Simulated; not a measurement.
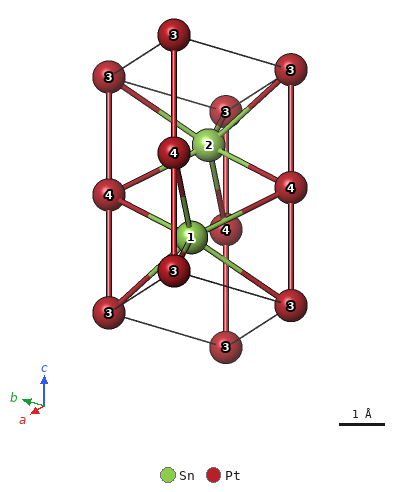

**Figure 1.** The input geometry (ball-and-stick view of the cell of the calculation, seen at an oblique angle; atoms are numbered from 1 in the order of the input). Near neighbours in the crystal (not all of them lie inside the picture): Sn has 6 Pt at 2.78 Å; Pt has 2 Pt at 2.76 Å and 6 Sn at 2.78 Å.

**Single-point calculation, with input and output: SnPt**

SnPt (P6₃/mmc, 4 atoms in the cell), computed with DFT, PBE, plane waves, PAW, no spin polarisation.

The structure derives from an entry of the Crystallography Open Database. Figures and captions count atoms from 1; the log counts them from 0 in places.

**Input**
```yaml
crystal:
  lattice:
    - [4.1843326845, 0.0, 0.0]
    - [-2.0921663423, 3.6237384027, 0.0]
    - [0.0, 0.0, 5.5100236449]
  atoms:
    - { symbol: Sn, position: [0.3333333333, 0.6666666667, 0.25] }
    - { symbol: Sn, position: [0.6666666667, 0.3333333333, 0.75] }
    - { symbol: Pt, position: [0.0, 0.0, 0.0] }
    - { symbol: Pt, position: [0.0, 0.0, 0.5] }
basis:
  ecutwfc: 420
kpoints:
  mp_grid: { grid: [6, 6, 4] }
hamiltonian:
  xc: pbe
scf:
  occupations: { method: gaussian, width: 0.1 }
output:
  forces: true
  eigenvalues: true
  stress: true
```

Launched with:
```bash
dft run input.yaml --threads 1 --pin off --max-ram 2560MiB --backend cpu --events-out ev --progress --plain --runs-dir out
```

**The program's output**
```
Engine: dft, aarch64-unknown-linux-gnu
Pseudopotentials: kind: paw
Pseudopotential: Sn, paw, valence charge 14, recommended cutoff 420 eV (normal), Sn.paw
Pseudopotential: Pt, paw, valence charge 18, recommended cutoff 420 eV (normal), Pt.paw
Functional definition: PBE
  parameter kappa = 0.804
  parameter beta = 0.06672455060314922
  exchange = pbe_x(kappa = kappa, mu = beta*pi^2/3)
  correlation = pbe_c(beta = beta)
Crystal: 4 atoms, lattice volume = 83.548 Å³
Basis set: ecut = 420 eV, 1621 PW (Γ), exchange–correlation on 60×60×80 points (8 copies of the dense FFT grid, shifted against one another)
Bands: 39, of which v1, the nominal top of the filled ones, is band 32 counted from 1 (31 counted from 0)
Symmetry: 24 space group operations
Space group: P63/mmc (ITA 194), of the structure as read, at distance tolerance 4.4e-5 Å
k-points: 21 of 144
Non-local potential: Sn, projectors of the file, l = 0: 2, l = 1: 2, l = 2: 2, l = 3: 2
Non-local potential: Pt, projectors of the file, l = 0: 3, l = 1: 2, l = 2: 2, l = 3: 1
PAW form: soft (Blöchl's): semilocal exchange-correlation on the pseudo side does not see the compensation charge
PAW one-centre angular grid: Sn, 590 points (default); XC on 64 Gauss nodes
PAW one-centre angular grid: Pt, 590 points (default); XC on 64 Gauss nodes
Initial density: superposition of atomic densities (neutral atoms: chi_scale 0, normalization atom), corrected by the library's trained network
Initial wavefunctions: pseudopotential atomic-orbital guess
Functional: x = pbe(κ = 0.804, μ = 0.2195149727645171), c = pbe(β = 0.06672455060314922)
SCF iter   1: F=—  HF=-37096.694529 eV  |F-HF|=—  |Δ(HF+E_count)|=         —  Δρ=2.71e-3  dr2=4.13e-3  ethr=1.77e-3  ⟨swp⟩=6.8  Hψ=3310  notcnv=0  defer=1
preconditioner: auto → LDOS  [insulator: Δε(μ)=0.140 eV  Ē_g=15.540 eV  σ=0.100 eV  W_gap=0.65  n_scr=22 (ndim 8)  ℏωp=28.1 eV  f_vac=0.014  D(μ)=2.22/eV (n_scr^D=20)  ε∞_Penn≈4.3  β→1.0]
SCF iter   2: F=—  HF=-37096.694942 eV  |F-HF|=—  |Δ(HF+E_count)|=   4.12e-4  Δρ=7.39e-4  dr2=3.92e-4  ethr=6.45e-6  ⟨swp⟩=2.3  Hψ=1621  notcnv=0  defer=2
SCF iter   3: F=—  HF=-37096.694851 eV  |F-HF|=—  |Δ(HF+E_count)|=   9.11e-5  Δρ=1.92e-4  dr2=3.20e-5  ethr=6.13e-7  ⟨swp⟩=2.0  Hψ=1417  notcnv=0
automatic band count: iteration 3 solves 38 bands in place of 39: the levels show a gap, and the empty bands left out lie too high to hold charge; the band table lists the bands solved (type scf.n_extra_bands for more)
SCF iter   4: F=—  HF=-37096.694846 eV  |F-HF|=—  |Δ(HF+E_count)|=   4.91e-6  Δρ=3.96e-5  dr2=9.31e-7  ethr=5.00e-8  ⟨swp⟩=2.0  Hψ=1018  notcnv=0
iter 5 did not close the SCF: its close was put off for the readings that it lacked (scf_convergence_deferred on its scf_iter line)
SCF iter   5: F=-37096.694846 eV  HF=-37096.694846 eV  |F-HF|=9.31e-9  |Δ(HF+E_count)|=   1.91e-7  Δρ=7.11e-6  dr2=3.16e-8  ethr=1.46e-9  ⟨swp⟩=2.0  Hψ=1409  notcnv=0
SCF iter   6: F=-37096.694846 eV  HF=-37096.694846 eV  |F-HF|=1.11e-9  |Δ(HF+E_count)|=   2.18e-8  Δρ=1.62e-6  dr2=1.90e-9  ethr=4.94e-11  ⟨swp⟩=4.0  Hψ=3137  notcnv=0
SCF 1 converged in 6 iterations: F = -37096.694846 eV  dr2 = 1.90e-9
  greatest PAW one-centre occupation: 1.000 electrons in one spin orbital (limit 2), on the Pt atom at site 3 (counted from 0), in its partial waves of l = 0
```

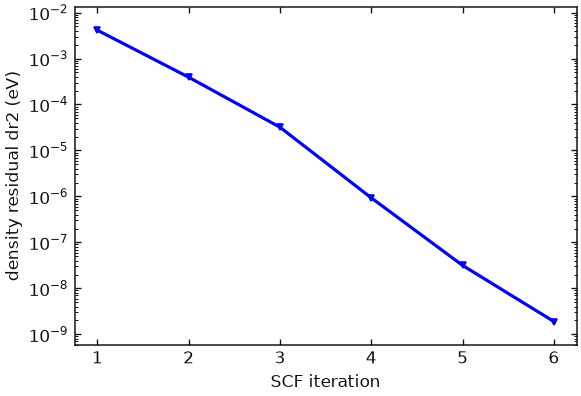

**Figure 2.** Convergence of the self-consistent field: density residual dr2 against the SCF iteration. The residual falls at every step.

```
SCF converged after 6 iterations
Free energy (F): -37096.694846 eV
Harris-Foulkes:  -37096.694846 eV  (|F-HF|=1.11e-9)
Internal energy: -37096.683427 eV  (E = F + TS)
E sigma→0 (E₀):  -37096.689136 eV
Entropy (-TS):   -0.011419 eV (-2.855 meV/atom)
Fermi energy:    15.325773 eV
--- Per-component energies (eV) ---
  E_band       = -587.563437
  E_kinetic    = 1652.637624
  E_local      = -5648.166395  (includes V_loc(G=0)·N_el)
  E_nonlocal   = 335.646627
  E_hartree    = 2584.652781
  E_xc         = -1288.585137
  E_vxc        = -798.253692  (∫ρ·V_xc dr)
  E_paw        = -27187.423493  (= ΣΔE_a)
  E_vpaw       = -1298.733441  (= ΣTr[D̂ρ^β])
  E_aug_tail   = 0.000379  (compensation charges beyond the density's cutoff)
  E_ewald      = -7545.445813
  E_smearing   = -0.011419  (= −TS)
  E_closure    = -0.000000  (closes the sum)
  Σ components = -37096.694846   (vs F -37096.694846, Δ=0.00e0)
--- Forces (eV/Å), atoms counted from 1 ---
  atom   1  Sn    -0.00000000     0.00000000     0.00000000
  atom   2  Sn     0.00000000    -0.00000000     0.00000000
  atom   3  Pt     0.00000000     0.00000000    -0.00000000
  atom   4  Pt     0.00000000    -0.00000000     0.00000000
  max |Σ_I F_I| component: 1.16e-18 eV/Å
--- Stress (GPa, compression-positive) ---
        0.130413       0.000000       0.000000
        0.000000       0.130413       0.000000
        0.000000       0.000000      -0.072042
  P = ⅓ Tr σ = 0.0629 GPa (0.629 kbar)
--- Band table (eV; the first three rows and the last of 21) ---
  k-point 0: bands = ["-83.1543", "-83.1419", "-37.6096", "-37.3652", "-37.3652", "-37.3393", "-37.3393", "-37.3389", "-6.1550", "-6.1550", "-6.1104", "-6.1037", "-6.1037", "-6.0948", "-6.0902", "-6.0902", "-6.0746", "-6.0746", "4.3947", "9.0924", "9.5383", "9.9759", "10.2935", "10.2935", "11.4256", "11.4256", "12.3026", "12.3026", "13.5454", "13.5454", "16.5543", "17.0954", "17.0954", "19.1141", "20.0524", "20.4045", "20.4045", "20.6764"]
  k-point 1: bands = ["-83.1525", "-83.1437", "-37.5705", "-37.3791", "-37.3614", "-37.3614", "-37.3431", "-37.3431", "-6.1463", "-6.1463", "-6.1087", "-6.1087", "-6.1077", "-6.0967", "-6.0893", "-6.0893", "-6.0796", "-6.0796", "4.7461", "7.3253", "10.4077", "10.5478", "10.5478", "11.2272", "11.6220", "11.6220", "11.9819", "11.9819", "12.9847", "12.9847", "15.7777", "17.8976", "17.8976", "18.3739", "19.9734", "20.1739", "20.1739", "21.4951"]
  k-point 2: bands = ["-83.1481", "-83.1481", "-37.4753", "-37.4753", "-37.3523", "-37.3523", "-37.3523", "-37.3523", "-6.1259", "-6.1259", "-6.1259", "-6.1259", "-6.1018", "-6.1018", "-6.0862", "-6.0862", "-6.0862", "-6.0862", "5.7573", "5.7573", "11.2245", "11.2245", "11.2245", "11.2245", "11.3948", "11.3948", "12.1727", "12.1727", "12.1727", "12.1727", "16.2768", "16.2768", "19.2805", "19.2805", "19.2805", "19.2805", "21.7108", "21.7108"]
  k-point 20: bands = ["-83.1481", "-83.1481", "-37.4751", "-37.4751", "-37.3537", "-37.3537", "-37.3533", "-37.3533", "-6.1321", "-6.1321", "-6.1199", "-6.1199", "-6.0869", "-6.0869", "-6.0855", "-6.0855", "-6.0740", "-6.0740", "7.5475", "7.5475", "10.4579", "10.4579", "10.5690", "10.5690", "11.5446", "11.5446", "12.1551", "12.1551", "12.3018", "12.3018", "13.9384", "13.9384", "14.3631", "14.3631", "21.5005", "21.5005", "22.5640", "22.5640"]
```

**Key numbers**

```tsv
quantity	value
outcome	converged
space group (tolerance 0.01 Å)	P6₃/mmc (194)
electrons treated	64
free energy	−37096.6948 eV
Fermi energy	15.326 eV
gap on the k-point mesh	none (metallic)
pressure	0.06 GPa
largest force (length of the vector)	under 0.001 eV/Å
hardware	1 thread of Arm Neoverse V1, 112 GiB of memory available, shared host
wall time	4.1 s
peak memory	0.35 GiB
```

**Notes**

Settings chosen away from the usual ones: kpoints.mp_grid.grid set to [6, 6, 4] (from [12, 12, 8]). These settings are looser than, or depart from, a standard set-up, so the numbers are not reference values for this system. Spin–orbit coupling is left out, which matters for Pt.
